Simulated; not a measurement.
# Ge_Sr (+1) in a 72-atom cell of SrBr2 (Pnma), part 2 of 2

One charge state (+1) of a substitutional impurity in SrBr2 (Pnma), run in a cell of 72 host atoms with 1 Sr taken out and 1 Ge put in.

Plane-wave PAW DFT, PBEsol; relaxation and single points of a defect supercell at fixed charge in a uniform background.

So far: Starting point; Relaxation, PBEsol.

In doubt: warnings of the run leave room for a lower electronic state (step 2), so energies may not be the lowest and differences between runs may mislead.

### Step 2. Relaxation, PBEsol (continued)

Level of this step: plane-wave PAW DFT, PBEsol; relaxation of all atoms of a defect supercell at fixed charge in a uniform background; PAW set soft_1.

Relaxation path:

```
step  energy less that of the first step (eV)  largest force component (eV/Å)
   1                                   0.0000                          0.5274
   2                                  -0.5902                          0.2903
   3                                  -0.7928                          0.1943
   4                                  -0.8404                          0.4266
   5                                  -0.9453                          0.2657
   6                                  -1.0412                          0.1041
   7                                  -1.0591                          0.2351
   8                                  -1.0723                          0.0878
   9                                  -1.0725                          0.0670
  10                                  -1.0768                          0.0098
```

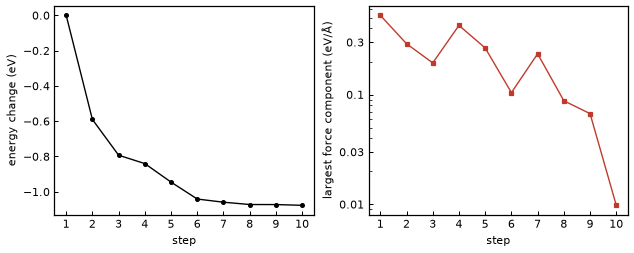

Energy and largest force along the relaxation.

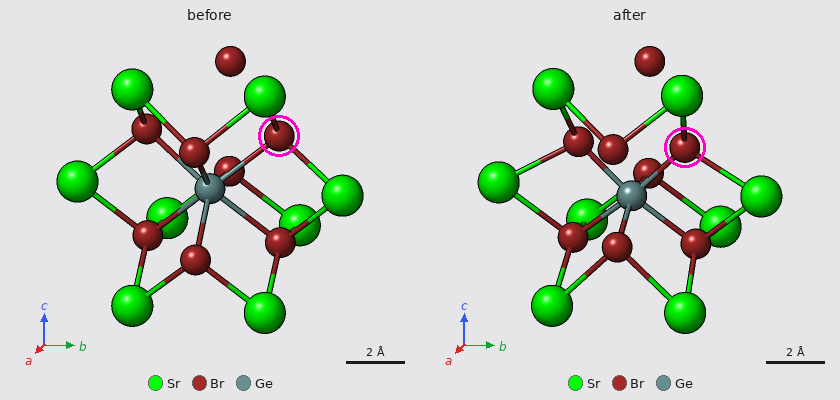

Before and after: the atoms that start within 5 Å of the centre. Br57, which moves most, is ringed if it is among them. Bonds to atoms that aren't drawn are left out.

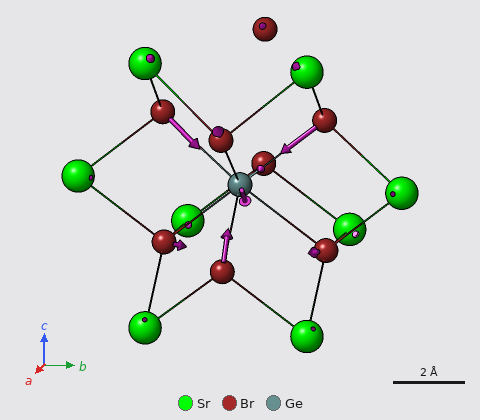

Displacements in the relaxation from the typed sites near the centre, exaggerated, the mean shift taken out; the longest in the cell stands for 0.62 Å. Bonds to atoms that aren't drawn are left out.

The atoms that moved most (Å, from the sites as typed, ahead of the random displacement, the mean shift of all atoms taken out):

```
atom      dx      dy      dz  length
Br57   0.186  -0.464  -0.362   0.617
Br33   0.182   0.463  -0.361   0.615
Br34  -0.295   0.000   0.407   0.503
Ge28  -0.327  -0.001  -0.310   0.451
Br35   0.185  -0.001   0.172   0.252
Br30  -0.096   0.171  -0.057   0.205
Br54  -0.094  -0.172  -0.057   0.204
Br46   0.071   0.000   0.150   0.166
```

The largest force component ends at 0.0098 eV/Å, within the tolerance of 0.02 eV/Å. The energy fell by 1.08 eV, counted from the randomly displaced start.

Neighbours of Ge28 at the end:

```
atom  distance (Å)
Br33         2.620
Br57         2.621
Br34         2.670
Br29         2.678
Br30         2.792
Br54         2.792
Br35         3.833
Sr27         4.625
Sr51         4.626
 Sr4         4.662
Sr52         4.663
```

### Step 3. Levels and charges at this geometry

Defect states can disperse in a cell of this size, so the energy is taken again at a 2×2×2 shifted mesh, on the relaxed structure. This run also reports how far each state near the gap is spread, and the spin density at the nuclei.

The sampling is now a 2×2×2 shifted mesh.

Input file qp1_M1.point/input.yaml:

```yaml
crystal:
  checkpoint: "../qp1_M1.relax.run"
  host: checkpoint
total_charge: 1
basis:
  ecutwfc: 420
  xc_grid: 2
hamiltonian:
  xc: pbesol
  pseudopotentials: { kind: paw, paw: { folder: soft_1 }, xc_functional: pbe }
kpoints:
  mp_grid: { grid: [2, 2, 2], shift: [0.5, 0.5, 0.5] }
magnetization:
  spin_polarized: true
  initial_magnetization: 1
  spin_locking: { lock_magnetization: hard }
scf:
  occupations: { method: fermi_dirac, width: 0.01 }
  max_iter: 60
output:
  forces: true
  eigenvalues: true
  charged_corrections:
    epsilon: [3.26, 3.26, 3.29]
    static_epsilon: [6.43, 6.55, 6.35]
    defect_position: [0.668177, 0.583333, 0.318142]
  eigenstates: { localisation: true }
  populations: true
  efg: {}
checkpoint:
  read: "../qp1_M1.relax.run"
  write: "../qp1_M1.point.run"
  compress: false
  write_wavefunctions: false
  write_every: 100000
```

On the command line:

```console
dft run input.yaml --threads 4 --pin off --max-ram 15073MiB --backend cpu --events-out ev --progress --plain --runs-dir out
```

Numbers of over 12 decimals in the logs are rounded to 6 here.

The program printed:

```text
[...]
crystal.checkpoint: the structure is that of <dir>, a `relax` run, at its step 10: its result, under pbesol at a charge of 1 e; 72 atoms read, 0 with a starting moment; crystal.structure_sha256 for this input is
Sr: output.efg is read without spin–orbit coupling, which moves field gradients at and beside such atoms by some per cent and up to a factor of two; PAW files take it under magnetization.noncollinear and magnetization.spin_orbit
[...]
Crystal: 72 atoms, lattice volume = 2431.172 Å³
Basis set: ecut = 420 eV, 47533 PW (Γ), exchange–correlation on 160×192×216 points (8 copies of the dense FFT grid, shifted against one another)
Bands: 362, of which v1, the nominal top of the filled ones, is band 290 counted from 1 (289 counted from 0)
Symmetry: 1 space group operations
[...]
k-points: 4 of 8 (time reversal used)
[...]
Stability of the state it starts from, as read at its close in the collinear treatment: not read negative (Ritz values of 1 − χ₀K, real part plus size of imaginary part, from 0.99 to 1.3, by its mixing steps under no symmetry); [...]
Starting moments: Σ|m| = 1 μB on 72 of 72 sites; this step starts from the density that it was given
[...]
iter 1 solved again at ethr=2.39e-7 eV; its pass at ethr=3.10e-3 eV (dr2=1.39e-3 eV) is discarded
[...]
SCF iter   5: F=-216078.481465 eV  HF=-216078.481465 eV  |F-HF|=1.25e-9  |Δ(HF+E_count)|=   8.91e-9  Δρ=1.29e-7 (↑1.29e-7 ↓1.25e-7)  dr2=2.24e-9  dr2_m=1.00e-11  M=1.000 μB ∫|m|=1.111 μB  ethr=5.84e-12  ⟨swp⟩=3.0  Hψ=7560  notcnv=0
SCF 1 converged in 5 iterations: F = -216078.481465 eV  dr2 = 2.24e-9
[...]
SCF converged after 5 iterations
Magnetization: 1.0000 μB (290.0000 up, 289.0000 down)
Absolute magnetization: 1.0529 μB (∫|ρ↑−ρ↓|, with the PAW one-centre terms)
[...]
Per-site moments (μB) at R_I (Å): [(2.0787219747727287e-5, 1.252966), (0.000153272, 1.257530), (9.368693481657703e-6, 1.256093), [... 69 left out ...]
Free energy (F): -216078.481465 eV
[...]
Internal energy: -216078.481465 eV  (E = F + TS)
E sigma→0 (E₀):  -216078.481465 eV
Fermi energy:    3.270142 (↑ 4.917193, ↓ 3.072134) eV
[...]
--- Forces (eV/Å), atoms counted from 1 ---
  atom   1  Sr     0.00295784    -0.00193610    -0.00381194
  atom   2  Sr    -0.00142435    -0.00044643    -0.00007372
  [... 1 atom left out ...]
  atom   4  Sr    -0.00118038     0.00197225     0.00401772
  [... 23 atoms left out ...]
  atom  28  Ge     0.00369630     0.00095519    -0.00393273
  atom  29  Br    -0.00355550     0.00108452     0.00602329
  atom  30  Br     0.00864812     0.00340561    -0.00409346
  [... 2 atoms left out ...]
  atom  33  Br     0.00245605    -0.00140189     0.00297241
  atom  34  Br    -0.00968749    -0.00127102     0.00044033
  atom  35  Br     0.00040669     0.00067258     0.00054420
  [... 16 atoms left out ...]
  atom  52  Sr     0.00221239    -0.00170505     0.00563978
  [... 1 atom left out ...]
  atom  54  Br     0.00392846    -0.00275708    -0.00584416
  [... 2 atoms left out ...]
  atom  57  Br    -0.00143448     0.00063859     0.00286910
  [... 15 atoms left out ...]
  max |Σ_I F_I| component: 1.84e-5 eV/Å
--- PAW observables at the nuclei: V_zz in 10²¹ V/m², potentials from the cell's mean, atoms counted from 1 ---
  [... 6 lines on atoms farther from the defect left out ...]
  atom   4  Sr V_zz =    -1.724676   η = 0.5767   by run symmetry: allowed
            electrostatic potential = -5505.378887 V   contact ρ = 413722.960974 e/Å³   contact ρ_s (e/Å³): all electrons -0.006954, valence -0.006944
  [... 46 lines on atoms farther from the defect left out ...]
  atom  28  Ge V_zz =    +2.166611   η = 0.6874   by run symmetry: allowed
[...]
atom  29  Br V_zz =   +27.487251   η = 0.0216   by run symmetry: allowed
[...]
atom  30  Br V_zz =   +17.098132   η = 0.3552   by run symmetry: allowed
[...]
atom  33  Br V_zz =   +34.770140   η = 0.1874   by run symmetry: allowed
[...]
atom  34  Br V_zz =   +33.905896   η = 0.0914   by run symmetry: allowed
[...]
atom  35  Br V_zz =    -3.308577   η = 0.6757   by run symmetry: allowed
[...]
atom  52  Sr V_zz =    -1.723278   η = 0.5829   by run symmetry: allowed
[...]
atom  54  Br V_zz =   +17.070617   η = 0.3557   by run symmetry: allowed
[...]
atom  57  Br V_zz =   +34.763098   η = 0.1888   by run symmetry: allowed
[...]
F Makov-Payne    = n/a  (the rows are of the electrons' constant alone; dft place-levels tells what screens the charge)
[...]
--- Band table (eV; the first three rows and the last of 8) ---
[...]
[... further k-points left out ...]
--- Löwdin populations: 72 sites ---
  site symbol       q [e]    m [muB]
     0     Sr      8.4044    -0.0000
     1     Sr      8.4035     0.0001
  [... 1 atom left out ...]
     3     Sr      8.3990     0.0003
  [... 23 atoms left out ...]
    27     Ge     13.5707     0.2269
    28     Br      7.3974     0.1000
    29     Br      7.4607     0.0731
  [... 2 atoms left out ...]
    32     Br      7.3403     0.1280
    33     Br      7.3386     0.1668
    34     Br      7.6592     0.0186
  [... 16 atoms left out ...]
    51     Sr      8.3990     0.0003
  [... 1 atom left out ...]
    53     Br      7.4611     0.0729
  [... 2 atoms left out ...]
    56     Br      7.3407     0.1279
  [... 15 atoms left out ...]
  spilling = 0.009349 (of n_electrons = 579.000000)
```

Elapsed: 11 min, on 4 threads of Arm Neoverse V2, shared host; peak memory 14 GiB.

Under PBEsol at a 2×2×2 shifted mesh the largest force component on this structure is 0.01 eV/Å.

States next to the filling edge at the first k-point, on the run's own zero (eigenstates.tsv). The participation number counts the atoms that a state is spread over, of 72; bands count from 0.

```
spin  band  energy (eV)  occupation  participation  largest share on  share
down   283        2.628        1.00           29.3              Br67   0.10
down   284        2.632        1.00           25.2              Br24   0.11
down   285        2.669        1.00           19.9              Br70   0.13
down   286        2.677        1.00           27.6              Br21   0.09
down   287        2.712        1.00           14.6              Br19   0.16
down   288        2.771        1.00           11.7              Br35   0.25
down   289        3.373        0.00            8.2              Ge28   0.20
down   290        6.835        0.00            4.3              Ge28   0.46
down   291        7.197        0.00            5.8              Ge28   0.38
down   292        7.276        0.00            6.1              Ge28   0.37
down   293        7.708        0.00           70.5              Sr52   0.02
  up   284        2.629        1.00           25.8               Br9   0.10
  up   285        2.666        1.00           20.8              Br70   0.12
  up   286        2.675        1.00           27.2              Br21   0.08
  up   287        2.707        1.00           14.0              Br19   0.17
  up   288        2.757        1.00           16.4              Br35   0.19
  up   289        3.168        1.00            9.0              Ge28   0.19
  up   290        6.667        0.00            4.0              Ge28   0.48
  up   291        7.062        0.00            5.1              Ge28   0.41
  up   292        7.143        0.00            5.5              Ge28   0.39
  up   293        7.701        0.00           70.5              Sr52   0.02
  up   294        7.865        0.00           54.2              Sr25   0.04
```

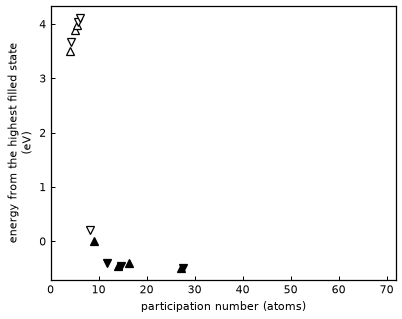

States next to the filling edge at the first k-point: energy against spread. Filled marks are occupied, open marks empty; triangles up and down are the spins.

Under PBEsol at the first k-point of a 2×2×2 shifted mesh, the highest filled state is spin up, spread over 9 of 72 atoms, and the lowest empty one, 0.21 eV above it, is spin down, spread over 8 of 72 atoms.

Löwdin populations of the atoms near the centre, and their excess over far atoms of the same element, which can also hold differences between inequivalent host sites (the log counts sites from 0):

```
atom  distance from the centre (Å)  electrons  excess
Ge28                          0.45     13.571       -
Br33                          2.43      7.340  -0.336
Br57                          2.43      7.341  -0.336
Br34                          2.56      7.339  -0.338
Br29                          3.01      7.397  -0.279
Br30                          3.06      7.461  -0.216
Br54                          3.06      7.461  -0.216
Br35                          3.38      7.659  -0.018
```

The largest moments in the atoms' spheres: Ge28 0.18, Br34 0.12, Br33 0.09, Br57 0.09, Br29 0.08, Br30 0.06 μB.

Contact couplings A = (2/3) μ0 ge μB gN μN ρs / (2S h), for each element's most abundant magnetic isotope:

```
atom  isotope  distance from the centre (Å)  contact spin density (e/Å³)  A (MHz)
Ge28     73Ge                          0.45                         32.7   -758.9
Br34     79Br                          2.56                        0.352     58.7
Br57     79Br                          2.43                        0.340     56.6
Br33     79Br                          2.43                        0.339     56.4
Br29     79Br                          3.01                        0.273     45.5
Br54     79Br                          3.06                        0.117     19.5
Br30     79Br                          3.06                        0.117     19.5
Br35     79Br                          3.38                       0.0869     14.5
Br55     79Br                          5.65                       0.0147      2.4
Br31     79Br                          5.64                       0.0146      2.4
```

From the caveats of place-levels on the PBEsol run of this state at a 2×2×2 shifted mesh, each cut to its opening words:

- charge +1 (1 μB): flagged: stability check not made

### Step 4. What came out

| Quantity | Value |
| --- | --- |
| charge | +1 |
| total moment | 1.00 μB, locked in the input |
| energy gained in the first finished relaxation of this state as set up | 1.08 eV, from the randomly displaced start |
| largest displacement from the ideal sites | 0.62 Å |
| neighbours of Ge28 | Br 2.62, Br 2.62, Br 2.67, Br 2.68, Br 2.79, Br 2.79 Å |
| correction by place-levels, image charge and alignment (PBEsol) | 0.15 eV |
| move of Ge28 off its site | 0.45 Å |
| highest filled state at the first k-point | spin up, spread over 9 of 72 atoms |
| lowest empty state at the first k-point | 0.21 eV above it, spin down, spread over 8 of 72 atoms |
| largest moment in an atom's sphere | 0.18 μB on Ge28 |
| largest contact hyperfine coupling | -759 MHz (73Ge, Ge28) |

**Reading.** At charge +1 the cell relaxes by 1.08 eV from its start (a figure that depends in part on that start) in its first finished relaxation; after the last one (PBEsol) atoms stand up to 0.62 Å from the ideal sites; at the first k-point the highest filled state is spread over 9 of 72 atoms and the lowest empty one lies 0.21 eV above it. place-levels (PBEsol) holds charge +1 at 1 μB, and puts (+2/+1) at 0.09 eV and (+1/0) at 0.17 eV above the valence top, with a gap of 4.42 eV. The energy fell by 1.077 eV from the randomly displaced start; against the sites as typed, Br57 ends farthest off, by 0.62 Å, once the mean shift is taken out. Against a neutral run at the same places, place-levels reads the difference in charge as narrow (1.61 Å where it is widest against the cell, wide from 1.94 Å); the carrier so read can be that of either run. Keep in mind: PBEsol makes the gap too small and tends to spread out bound carriers.

[Logs are printed without paths, hosts, clocks, repeated set-up lines and the standing remarks that a program may print on its own settings, such as how far it seeks lower states.]

[Hosts, paths, dates, database ids (printed as entryN), source tags and the programs' standing remarks are cut or masked in the printed files.]

[A defect's name tells the site on which it was built; relaxed atoms can leave that site.]

[For some hosts the program warned that the k-mesh of the response run may be too coarse for force constants and the static dielectric constant; such warnings are not shown here.]
